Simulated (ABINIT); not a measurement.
# Electron bands of CsCaH₃

CsCaH₃, cubic, space group Pm3̄m (No. 221); a = 4.621 Å. The bands below were computed with LDA in ABINIT (a plane-wave cutoff of 844 eV). Dots are the computed points. Zero is the top of the valence band.

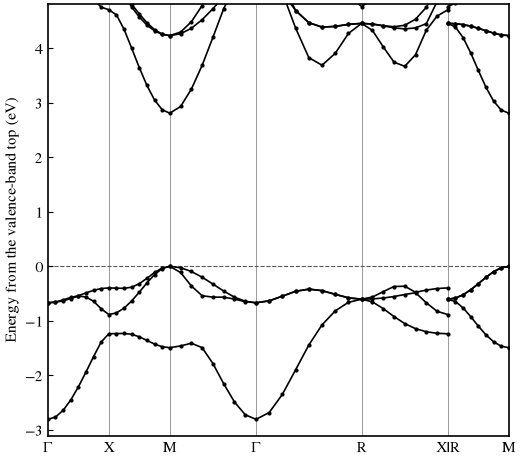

Both band edges lie at M on this path. The smallest gap on the path, 2.81 eV, is a vertical one to within 0.01 eV. The top valence bands (3 of them) reach down to −2.8 eV. Gaps from LDA tend to fall short of measured ones, often by a third or more. The run leaves out spin–orbit coupling, which splits some of these bands by up to a few tenths of an eV. The structure is taken as given: this run doesn't tell whether it is the form that the compound takes at room conditions.

| point | highest filled (eV) | lowest empty (eV) | difference (eV) |
| --- | --- | --- | --- |
| Γ | −0.67 | 5.36 | 6.03 |
| X | −0.40 | 4.71 | 5.10 |
| M | 0.00 | 2.81 | 2.81 |
| R | −0.60 | 4.46 | 5.06 |

Some of these levels lie outside the frame of the plot.

Measured cost of this study's runs, whether or not they are used above (ABINIT, LDA, CsCaH3, 5 atoms, cutoff 31 Ha), all on 4 MPI ranks of Arm Neoverse V2, shared host:

| run | k-mesh | wall time |
| --- | --- | --- |
| SCF | 4×4×4 | 12 s |
| bands | – | 33 s |

Each time is that of one step. Some steps read the files of earlier runs, which need not all be listed here.
